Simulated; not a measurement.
**CoBiO3: densities and their changes**

Space group P4mm; not relaxed (largest force 0.4 eV/Å); the calculation finds a residual pressure of about 6 GPa at this fixed cell; computed without spin polarisation. It comes out metallic at this level (no spin, no Hubbard term), which in such compounds can be an artefact. The cell comes from a database of computed structures, not from a measurement.

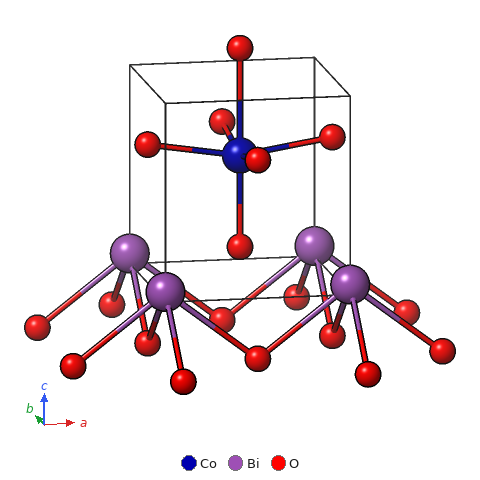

The conventional cell.

Input file:

```
crystal:
  lattice:
    - [3.724443955, 0.0, 0.0]
    - [0.0, 3.724443955, 0.0]
    - [0.0, 0.0, 4.02083227]
  atoms:
    - { symbol: Co, position: [0.5, 0.5, 0.62280656] }
    - { symbol: Bi, position: [0.0, 0.0, 0.05095533] }
    - { symbol: O, position: [0.5, 0.0, 0.69608487] }
    - { symbol: O, position: [0.5, 0.5, 0.16257231] }
    - { symbol: O, position: [0.0, 0.5, 0.69608487] }
basis:
  ecutwfc: 420
  fft_grid_basis: typed
kpoints:
  mp_grid: { grid: [8, 8, 6] }
hamiltonian:
  xc: pbe
scf:
  occupations: { method: gaussian, width: 0.05 }
output:
  forces: true
  stress: true
  eigenvalues: true
  bader: true
  write_density: true
  volumetric_format: npy
  elf: true
```

Run with:

```sh
dft run input.yaml --threads 2 --pin off --max-ram 4096MiB --backend cpu --events-out ev --progress --plain --runs-dir out
```

The picture shows the conventional cell (a = 3.72 Å, b = 3.72 Å, c = 4.02 Å, α = 90.00°, β = 90.00°, γ = 90.00°).

All numbers below come from DFT PBE, scalar-relativistic, plane waves, PAW.

Core electrons are frozen (PAW), so the maps are meaningful between the atoms, not at the nuclei.

Part 1: Bonding charge

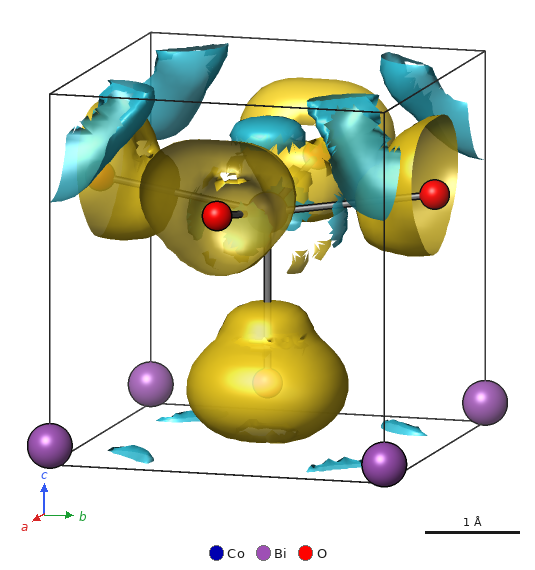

Deformation density (self-consistent density less superposed neutral spherical atoms): yellow surfaces at +0.08 and cyan ones at −0.08 e/Å³, in the conventional cell seen slightly off an axis (the regions close to the nuclei are left out). Cores are masked to 0.8 Å (Co), 0.9 Å (Bi) and 0.6 Å (O).

Read the map: where is density gained and where lost?

Answer. Co–O (1.85 Å): Δρ is +0.06 e/Å³ at the midpoint (close to a masked core, so read it with care).
- Bi–O (2.35 Å): Δρ is −0.016 e/Å³ at the midpoint, so little or no bond charge builds up halfway.
- Bi–Co (3.15 Å): Δρ is −0.05 e/Å³ at the midpoint.
- Over the whole cell, outside the masked cores, the largest gain lies at the edge of the masked core of O, and the largest loss, 0.13 e/Å³, lies 1.0 Å from a cobalt nucleus and 1.2 Å from an oxygen one.
- The rearranged charge, half the integral of |Δρ|, is about 0.28 e an atom.
- Bader charges: Co +1.37, Bi +1.87 and O −1.08 e.

Part 2: States by energy

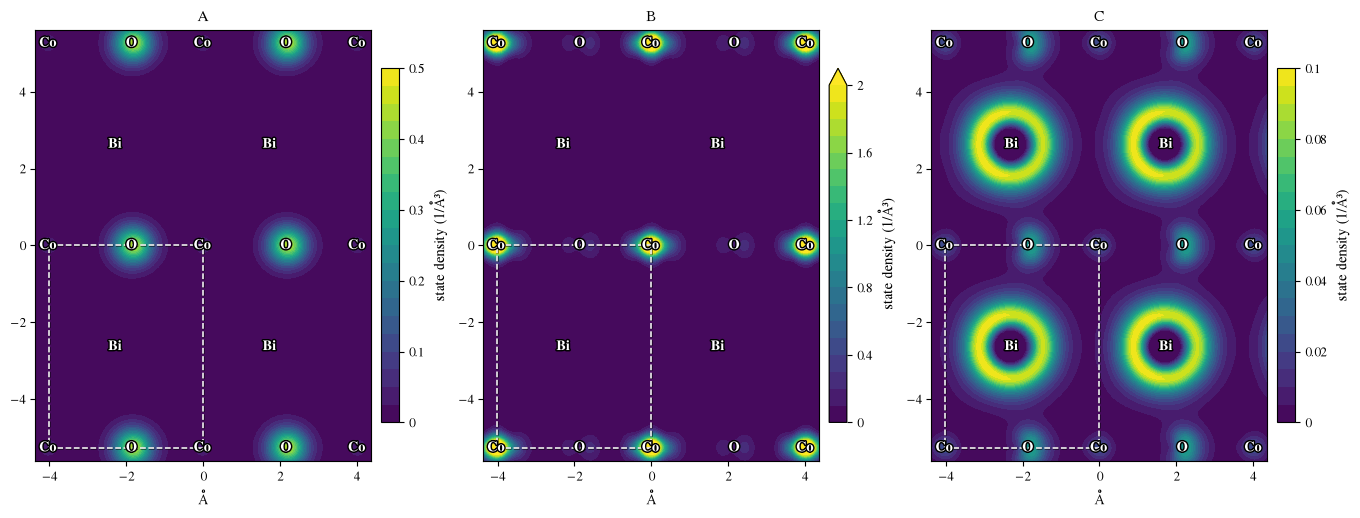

CoBiO3: densities of the states in three energy windows, on the (110) plane of the conventional cell.

Match the panels to the energy ranges (zero at the Fermi level): −20.5 to −17.5 eV, −11.5 to −9.3 eV and 0.0 to +1.2 eV.

Answer. Panel A: −20.5 to −17.5 eV, a separate group of bands (semicore or deep states), mainly O 2s (85 %).
Panel B: 0.0 to +1.2 eV, the empty states just over the Fermi level, mainly Co 3d (65 %) and O 2p (25 %).
Panel C: −11.5 to −9.3 eV, a separate group of bands, mainly Bi 6s (70 %) and O 2p (20 %).
The characters are Löwdin shares on a minimal set of atomic orbitals.

Part 3: Moving an atom

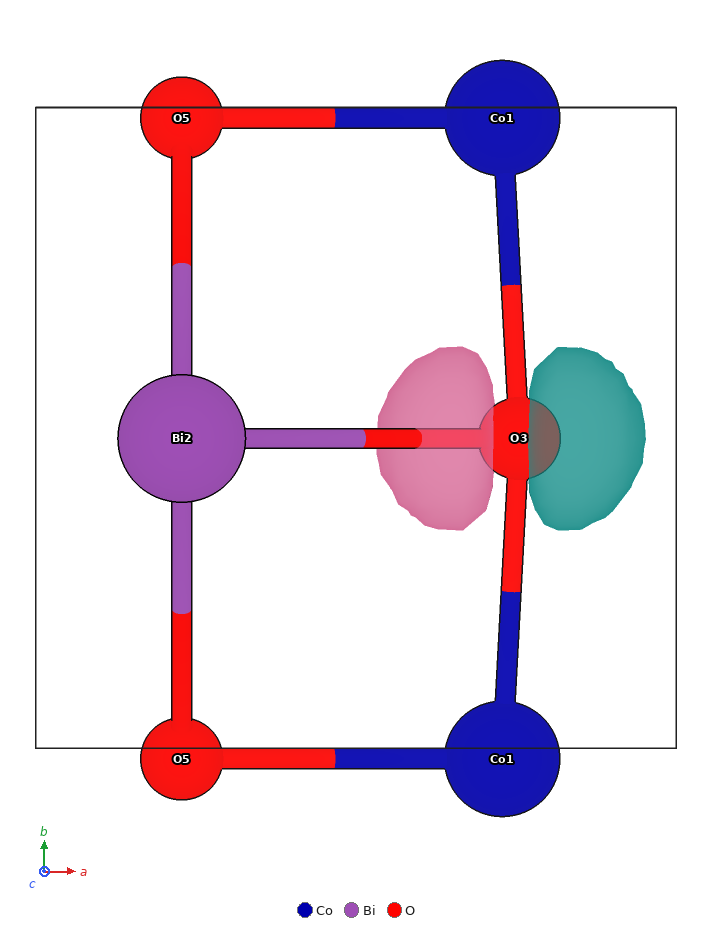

CoBiO3: one atom of the 5-atom cell (and its periodic copies) was moved a little. Density after less density before, teal at +0.4 and pink at −0.4 e/Å³, seen along the c axis; cell a = 3.72 Å, b = 3.72 Å, c = 4.02 Å, α = 90.00°, β = 90.00°, γ = 90.00°. The lobes lie largely inside the PAW sphere, where the density is a smoothed one.

Not relaxed before the move (largest force 0.4 eV/Å).

Which atom moved, and which way?

Answer. O3 moved towards the teal lobe, to the right in the picture. In the run the shift was 0.10 Å along [1 0 0] in the axes of the cell drawn.

How much does the computed force on the atom change?

Answer. The force on it changes by 0.70 eV/Å along the move, against it: a stiffness of about 7 eV/Å² for this sublattice shift.

Part 4: Change of volume

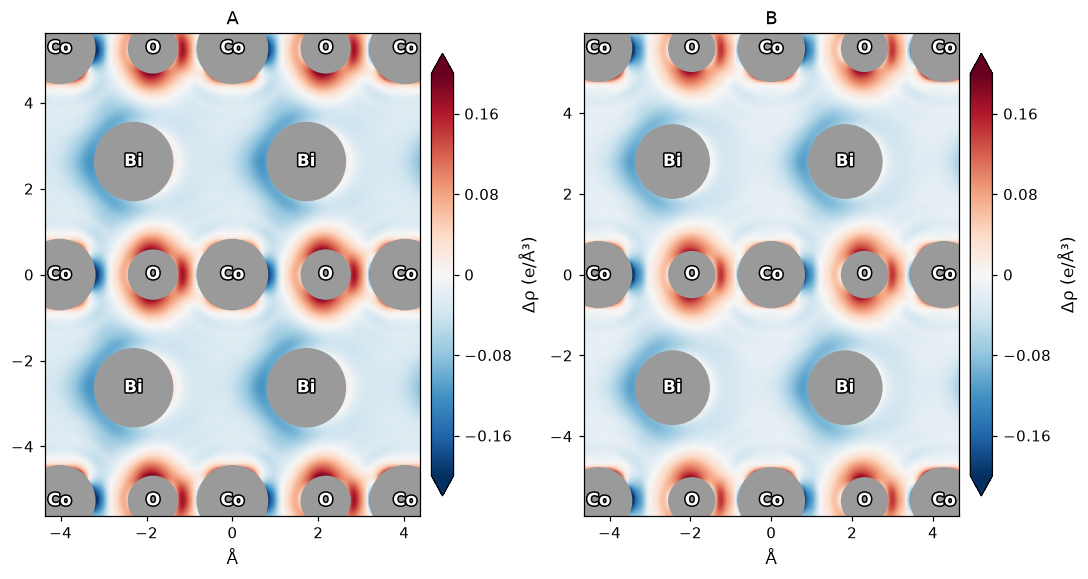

CoBiO3: deformation density on the (110) plane of the conventional cell at two volumes, with the same fractional coordinates and one colour scale. Grey discs cover the cores.

Which panel is the larger cell, by how much, and what changes?

Answer. B is the larger cell: B has 120 % of the volume of A. The pressure is 6 GPa in A and −19 GPa in B. Bader charges in A: Co +1.37, Bi +1.87 and O −1.08 e; in B: Co +1.33, Bi +1.81 and O −1.05 e. The rearranged charge is 0.28 e an atom in A and 0.28 e in B. The scaled cell isn't relaxed: forces reach 1.4 eV/Å.

Part 5: Putting it together

The two pressures give a mean stiffness −ΔP/Δln V of about 139 GPa over this range, with the atoms held at their fractional positions.

Time and hardware: 4 timed runs behind this (inputs of 5 atoms) took 4 to 25 s of wall time each, on 2 threads of AMD EPYC 7B13 (Zen 3). The hosts were shared, and the program was a development build.
